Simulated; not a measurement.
**Energy of Al along a shift of atoms along one path**

System: Al (4 atoms in the cell).
Method: DFT LDA+D3(BJ), scalar-relativistic, plane waves, PAW, PAW set soft_1, no spin polarisation.

The 9 runs differ only in the geometry, by a shift of atoms along one path in a fixed cell. The shift s is measured from run 5: Al2 moves along the Cartesian direction (0.00, −1.00, 0.00). The structure derives from a Materials Project entry.

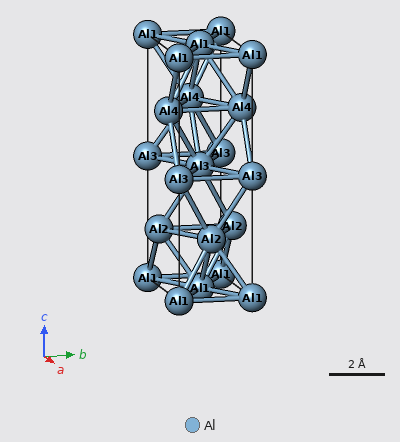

Figure 1. The structure of run 5 (ball-and-stick view of the cell 2 times as large as that of the calculation, set on its symmetry axes, seen slightly off an axis; atoms are numbered from 1 in the order of the input).

**Input of run 5**
```yaml
crystal:
  lattice:
    - [2.7749349731, 0.0, 0.0]
    - [-1.3874674866, 2.4031641806, 0.0]
    - [0.0, 0.0, 9.1065785902]
  atoms:
    - { symbol: Al, position: [0.0, 0.0, 0.0] }
    - { symbol: Al, position: [0.362045479, 0.724090958, 0.2348461199] }
    - { symbol: Al, position: [0.0, 0.0, 0.5] }
    - { symbol: Al, position: [0.6666666667, 0.3333333333, 0.75] }
basis:
  ecutwfc: 420
kpoints:
  mp_grid: { grid: [18, 18, 6] }
hamiltonian:
  xc: lda
  pseudopotentials: { kind: paw, paw: { folder: soft_1 } }
  dispersion: d3bj
scf:
  occupations: { method: gaussian, width: 0.15 }
output:
  forces: true
  stress: true
  eigenvalues: true
```

Command:
```bash
dft run input.yaml --threads 4 --pin off --max-ram 8192MiB --backend cpu --events-out ev --progress --plain --runs-dir out
```

Lattice vectors (Å) and fractional positions of run 5:
```
   2.774935    0.000000    0.000000
  -1.387467    2.403164    0.000000
   0.000000    0.000000    9.106579
Al  0.000000  0.000000  0.000000
Al  0.362045  0.724091  0.234846
Al  0.000000  0.000000  0.500000
Al  0.666667  0.333333  0.750000
```

Run 6 differs from it as follows:
```diff
-    - { symbol: Al, position: [0.362045479, 0.724090958, 0.2348461199] }
+    - { symbol: Al, position: [0.3333333333, 0.6666666667, 0.2348461199] }
```

**Results, with one run withheld**

```csv
run,shift s of Al2 (Å),"free energy per atom, from the lowest run given (meV)",pressure (GPa),force along the path (eV/Å)
1,−0.5520,37.55,1.65,0.184
2,−0.4140,29.48,1.43,0.277
3,−0.2760,19.03,1.13,0.318
4,−0.1380,8.34,0.81,0.289
5,0.0000,0.00,0.56,0.182
6,0.1380,?,?,?
7,0.2760,0.72,0.58,−0.244
8,0.4140,13.97,0.99,−0.529
9,0.5520,37.39,1.72,−0.828
```

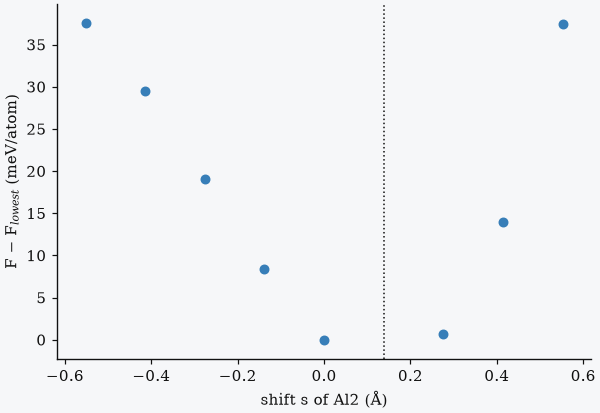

Figure 2. Free energy per atom of the runs given; the dotted line marks run 6.

Fit the runs given and predict run 6.

A cubic polynomial in the coordinate, fitted to the 8 runs given, misses them by at most 0.48 meV per atom. With x = s + 0.0172, it reads F = 1.2181 − 47.599 x + 114.91 x² + 142.61 x³ (meV per atom). At run 6 it gives −2.87 meV per atom, and the run itself gives −3.34. The slope of the fit gives a force −dF/ds of 0.007 eV/Å along the path (summed over the atoms that move), and the printed forces give 0.000 eV/Å. The fit has its minimum at s = 0.1425 Å.

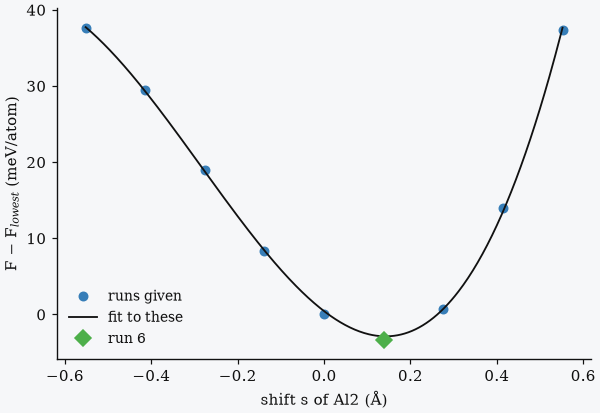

Figure 3. The fit and the withheld run.

**Output, shortened to warnings, some set-up lines, iterations and results (run 6)**
```
Warning: [file] the record states the generating functional pbe (its physics header spells it `PBE`), which answers neither for hamiltonian.xc's functional nor for the lda family's — results may be inconsistent (PPs are generated against a specific XC)
Warning: the engine holds no damping parameters fitted to this dispersion correction and functional, so the run takes those fitted to pbe (hamiltonian.dispersion, under Limitations)
Basis set: ecut = 420 eV, 1195 PW (Γ)
Symmetry: 6 space group operations
k-points: 202 of 1944 (time reversal used)
Initial density: superposition of atomic densities (chi_scale 0.1, normalization cell)
[...]
SCF iter   1: F=—  HF=-2053.123454 eV  |F-HF|=—  |Δ(HF+E_count)|=         —  Δρ=2.30e-2  dr2=5.24e-1  ethr=3.10e-3  ⟨swp⟩=6.6  Hψ=16278  notcnv=0
SCF iter   2: F=—  HF=-2052.945449 eV  |F-HF|=—  |Δ(HF+E_count)|=   1.78e-1  Δρ=1.50e-2  dr2=2.52e-1  ethr=3.10e-3  ⟨swp⟩=1.0  Hψ=3636  notcnv=0
SCF iter   3: F=—  HF=-2052.856910 eV  |F-HF|=—  |Δ(HF+E_count)|=   8.85e-2  Δρ=3.61e-3  dr2=1.36e-1  ethr=2.10e-3  ⟨swp⟩=2.1  Hψ=3093  notcnv=0  defer=2
SCF iter   4: F=—  HF=-2052.843563 eV  |F-HF|=—  |Δ(HF+E_count)|=   1.33e-2  Δρ=6.58e-4  dr2=5.99e-4  ethr=1.13e-3  ⟨swp⟩=1.3  Hψ=2432  notcnv=0  defer=9
SCF iter   5: F=—  HF=-2052.843399 eV  |F-HF|=—  |Δ(HF+E_count)|=   1.64e-4  Δρ=3.70e-4  dr2=1.25e-3  ethr=4.99e-6  ⟨swp⟩=2.1  Hψ=2854  notcnv=0  defer=13
SCF iter   6: F=—  HF=-2052.843274 eV  |F-HF|=—  |Δ(HF+E_count)|=   1.25e-4  Δρ=8.61e-5  dr2=2.41e-5  ethr=4.99e-6  ⟨swp⟩=1.7  Hψ=2304  notcnv=0  defer=14
SCF iter   7: F=—  HF=-2052.843270 eV  |F-HF|=—  |Δ(HF+E_count)|=   4.01e-6  Δρ=2.88e-5  dr2=1.26e-6  ethr=2.01e-7  ⟨swp⟩=1.8  Hψ=2699  notcnv=0  defer=61
SCF iter   8: F=-2052.843270 eV  HF=-2052.843270 eV  |F-HF|=1.29e-8  |Δ(HF+E_count)|=   2.31e-7  Δρ=1.02e-5  dr2=5.34e-8  ethr=8.33e-10  ⟨swp⟩=4.4  Hψ=9430  notcnv=0
SCF 1 converged in 8 iterations: F = -2052.843270 eV  dr2 = 5.34e-8
SCF converged after 8 iterations
Free energy (F): -2052.843270 eV
Harris-Foulkes:  -2052.843270 eV  (|F-HF|=1.29e-8)
Internal energy: -2052.825909 eV  (E = F + TS)
E sigma→0 (E₀):  -2052.834589 eV
Entropy (-TS):   -0.017361 eV (-4.340 meV/atom)
Fermi energy:    8.596922 eV
--- Per-component energies (eV) ---
  E_band       = 47.640856
  E_kinetic    = 95.478654
  E_local      = 43.346005  (includes V_loc(G=0)·N_el)
  E_nonlocal   = 43.610531
  E_hartree    = 0.990772
  E_xc         = -151.999147
  E_vxc        = -120.968612  (∫ρ·V_xc dr)
  E_paw        = -1781.400662  (= ΣΔE_a)
  E_vpaw       = -15.807065  (= ΣTr[D̂ρ^β])
  E_aug_tail   = -0.000016  (compensation charges beyond the density's cutoff)
  E_ewald      = -301.607306
  E_disp       = -1.467607  (pairwise vdW)
  E_core_change = 0.222866  (= ΣΔE_core)
  E_smearing   = -0.017361  (= −TS)
  E_closure    = 0.000000  (closes the sum)
  Σ components = -2052.843270   (vs F -2052.843270, Δ=0.00e0)
--- Forces (eV/Å), atoms counted from 1 ---
  atom   1  Al    -0.00000000     0.00000000    -0.52476261
  atom   2  Al     0.00000000    -0.00000000     0.84009237
  atom   3  Al    -0.00000000     0.00000000    -0.33642416
  atom   4  Al     0.00000000    -0.00000000     0.02107961
  max |Σ_I F_I| component: 1.48e-5 eV/Å
--- Stress (GPa, compression-positive) ---
        0.256551      -0.000000       0.000000
       -0.000000       0.256551      -0.000000
        0.000000      -0.000000       0.862740
  P = ⅓ Tr σ = 0.4586 GPa (4.586 kbar)
```

Notes on the run: the PAW datasets were made with another functional; the dispersion correction has no parameters fitted for this combination and takes those fitted for PBE.

Timing: 9 timed runs behind this (LDA+D3(BJ) single point; inputs of 4 atoms) took 3.8 to 15 s of wall time each (median 15 s), on 4 threads of Arm Neoverse V1. The hosts were shared, so the times are rough. The program was a development build.
